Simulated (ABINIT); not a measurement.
# BeS (F-43m): a self-consistent loop beyond G0W0, cycle by cycle, part 3 of 3

Aim: iterate the self-energy on BeS (F-43m) and follow the gap from cycle to cycle.

ABINIT 10.8.3; PBE and many-body steps on it, plane waves. Known limits of the many-body steps: not at the basis limit; coarse k mesh.

So far. Step 10 (evGW, cycle 1): Against G0W0 in ABINIT (4×4×4 mesh, 39 bands, screening to 130.6 eV, Godby-Needs plasmon pole), the gap moves by +0.468 eV. Step 13 (evGW, cycle 2): Against the cycle before, the gap moves by +0.032 eV.

The database entry behind the starting cell differs from later determinations by our own check (0.1 to 0.3 % short, probably kX units), so it need not match the best structure at ambient conditions.

**15. Screening, 4×4×4 mesh, 39 bands, screening to 130.6 eV**

This step: RPA screening on PBE from quasiparticle energies, plane waves, norm-conserving pseudopotentials.

File run.abi:

```
acell 3*1.0 Angstrom
rprim 
  0.000000000000 2.425000000000 2.425000000000
  2.425000000000 -0.000000000000 2.425000000000
  2.425000000000 2.425000000000 -0.000000000000
ntypat 2
znucl 4 16
natom 2
typat 1 2
xred 
  0.000000000000 0.000000000000 0.000000000000
  0.250000000000 0.250000000000 0.250000000000
pp_dirpath "pseudos"
pseudos "Be.upf, S.upf"
ecut 38
ngkpt 4 4 4
nshiftk 1
shiftk 0 0 0
kptopt 1
chksymbreak 0
istwfk *1
occopt 1
irdwfk 1
optdriver 3
nband 39
ecuteps 4.8
inclvkb 2
awtr 1
symchi 1
irdqps 1
gwcalctyp 10
nqptdm 7
qptdm 
  0.2500000000 0.0000000000 0.0000000000
  0.5000000000 0.0000000000 0.0000000000
  0.2500000000 0.2500000000 0.0000000000
  0.5000000000 0.2500000000 0.0000000000
  -0.2500000000 0.2500000000 0.0000000000
  0.5000000000 0.5000000000 0.0000000000
  -0.2500000000 0.5000000000 0.2500000000
indata_prefix "in"
outdata_prefix "out"
tmpdata_prefix "tmp"
```

File mrgscr.stdin:

```
2
merged
q0_SCR
out_SCR
1
```

Launch:

```bash
OMP_NUM_THREADS=1 mpirun -n 4 abinit run.abi > log; mrgscr < mrgscr.stdin
```

Numbers of over 12 decimals in the logs are rounded to 6 here.

What it wrote:

```text
.Version 10.8.3 of ABINIT. v10.8.2 released Aug 2026.

 Symmetries : space group F-4 3 m (#216); Bravais cF (face-center cubic)
[... echo of the input left out ...]
== DATASET  1 ==================================================================
-   mpi_nproc: 4, omp_nthreads: 1 (-1 if OMP is not activated)

--- !DatasetInfo
iteration_state: {dtset: 1, }
dimensions: {natom: 2, nkpt: 8, mband: 39, nsppol: 1, nspinor: 1, nspden: 1, mpw: 2180, }
cutoff_energies: {ecut:  38.0, pawecutdg:  -1.0, }
[...]
q-point number  1        q = ( 0.250000, 0.000000, 0.000000) [r.l.u.]
--------------------------------------------------------------------------------
[... chi0 elements left out ...]
  Average fulfillment of the sum rule on Im[epsilon] for q-point    2 :     87.74  [%]

--------------------------------------------------------------------------------
  q-point number  2        q = ( 0.500000, 0.000000, 0.000000) [r.l.u.]
--------------------------------------------------------------------------------
[... chi0 elements left out ...]
  Average fulfillment of the sum rule on Im[epsilon] for q-point    3 :     78.05  [%]

 [... 5 further q-points ...]
```

Run time: 3.5 s. Hardware: 4 MPI ranks of Arm Neoverse V1, shared host; peak memory 0.37 GiB.

This step gave:

- plasma frequency: 21.99 eV
- plane waves in the screening matrix: 113

This screening reads the quasiparticle levels of the cycle before.

**16. evGW, cycle 3**

This step: evGW on PBE, plane waves, norm-conserving pseudopotentials.

Changes to run.abi since step 15:

```diff
@@ -23,12 +23,10 @@
 irdwfk 1
-optdriver 3
+optdriver 4
 nband 39
-ecuteps 4.8
-inclvkb 2
-awtr 1
-symchi 1
-irdqps 1
 gwcalctyp 10
-nqptdm 7
-qptdm 
+ecutsigx 38
+symsigma 1
+nkptgw 8
+kptgw 
+  0.0000000000 0.0000000000 0.0000000000
   0.2500000000 0.0000000000 0.0000000000
@@ -40,2 +38,15 @@
   -0.2500000000 0.5000000000 0.2500000000
+bdgw 
+  1 9
+  1 9
+  1 9
+  1 9
+  1 9
+  1 9
+  1 9
+  1 9
+ecuteps 4.8
+irdscr 1
+ppmodel 1
+irdqps 1
 indata_prefix "in"
```

Launch:

```bash
OMP_NUM_THREADS=1 mpirun -n 4 abinit run.abi > log
```

What it wrote:

```text
.Version 10.8.3 of ABINIT. v10.8.2 released Aug 2026.

 Symmetries : space group F-4 3 m (#216); Bravais cF (face-center cubic)
[... echo of the input left out ...]
== DATASET  1 ==================================================================
-   mpi_nproc: 4, omp_nthreads: 1 (-1 if OMP is not activated)

--- !DatasetInfo
iteration_state: {dtset: 1, }
dimensions: {natom: 2, nkpt: 8, mband: 39, nsppol: 1, nspinor: 1, nspden: 1, mpw: 2180, }
cutoff_energies: {ecut:  38.0, pawecutdg:  -1.0, }
[...]
.  kptgw no:  3; Maximum DeltaE = (   0.089   0.130) for band index:  2
[...]
.  kptgw no:  7; Maximum DeltaE = (  -0.038   0.014) for band index:  2
.  kptgw no:  8; Maximum DeltaE = (  -0.100   0.013) for band index:  2

== END DATASET(S) ==============================================================
================================================================================

 -outvars: echo values of variables after computation  --------
           etotal      0.0000000000E+00
            nband          39
             nkpt           8
          spgroup         216
 [... the other variables as echoed above ...]

 Calculation completed.
```

Elapsed: 14 s, on 4 MPI ranks; peak memory 0.59 GiB.

Numbers from this step:

- quasiparticle gap on the mesh: 4.921 eV
- gap of the density functional on the mesh: 3.114 eV
- k of the valence top: 0, 0, 0
- k of the conduction bottom: 0.5, 0.5, 0
- least direct quasiparticle gap on the computed points: 7.821 eV

Against the cycle before, the gap moves by +0.002 eV.

**17. The runs together**

Times are wall times on 4 MPI ranks of Arm Neoverse V1, shared host, good to a factor of about two. A run's time includes the screening step that it read.

```
           run   mesh  bands  screening cutoff (eV)  DFT gap (eV)  gap on the mesh (eV)  direct (eV)  ε∞ used   time
          G0W0  4×4×4     39                  130.6         3.114                 4.419        7.238     5.74  6.7 s
evGW0, cycle 1  4×4×4     39                  130.6         3.114                 4.729        7.610     5.74   18 s
evGW0, cycle 2  4×4×4     39                  130.6         3.114                 4.604        7.458     5.74   18 s
evGW0, cycle 3  4×4×4     39                  130.6         3.114                 4.614        7.472     5.74   18 s
 evGW, cycle 1  4×4×4     39                  130.6         3.114                 4.887        7.789     4.84   20 s
 evGW, cycle 2  4×4×4     39                  130.6         3.114                 4.919        7.821     4.72   20 s
 evGW, cycle 3  4×4×4     39                  130.6         3.114                 4.921        7.821     4.70   20 s
```

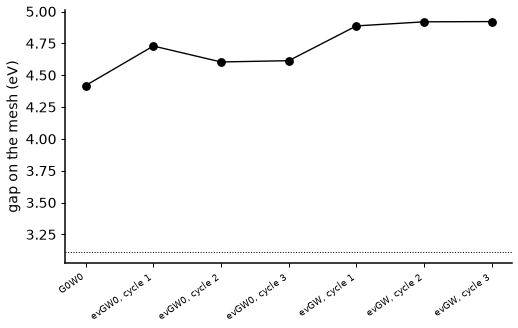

The gap through the cycles; the dotted line is the starting gap.

**18. Outcome**

```
G0W0           : 4.419 eV
evGW0, cycle 1 : 4.729 eV
evGW0, cycle 2 : 4.604 eV
evGW0, cycle 3 : 4.614 eV
evGW, cycle 1  : 4.887 eV
evGW, cycle 2  : 4.919 eV
evGW, cycle 3  : 4.921 eV
known limits   : not at the basis limit; coarse k mesh
```

Only the bands that the input lists are updated; the others, empty or deep, keep the functional's energies or take a rigid shift. The evGW loop starts from the last levels of evGW0, so its cycles and time come on top of those. evGW0 ends at 4.61 eV, +0.19 eV from G0W0, after 3 cycles that took 42 s beside the first screening; the last moved the gap by 0.010 eV. evGW ends at 4.92 eV, +0.50 eV from G0W0, after 3 cycles that took 59 s beside the first screening; the last moved the gap by 0.002 eV. The first cycle of evGW0 takes the full correction, without the factor Z, so it overshoots the one-shot value. Bands and cutoff are finite, so the gap is not at the basis limit. The miss can reach some tenths of an eV and take either sign; the mesh is an error of its own. The 4×4×4 mesh is coarse for this cell, which bears on the long-range parts of exchange and screening. In the updated screening the q = 0 part is built from Kohn-Sham bands under a rigid shift, the other q from the quasiparticle levels.

[Paths, hosts, dates, memory and timing lines, banners, echoed tables and standing remarks are left out of the program output.]

[Logs are printed without paths, hosts, clocks, repeated set-up lines and the standing remarks that a program may print on its own settings, such as how far it seeks lower states.]

[Runs of the session that timed out or met a known fault of the program may be left out.]

[Hosts, paths, dates, database ids (printed as entryN), source tags and the programs' standing remarks are cut or masked in the printed files.]

[G0W0 gaps are taken among the corrected bands and points alone; a level outside them can change the order at an edge.]

[Where the unnamed code stands beside ABINIT at settings called matched, ABINIT's density can come from a denser mesh and the files from another edition; pairs whose starting gaps differed by over 0.03 eV were left out, so agreement reads better than it is.]
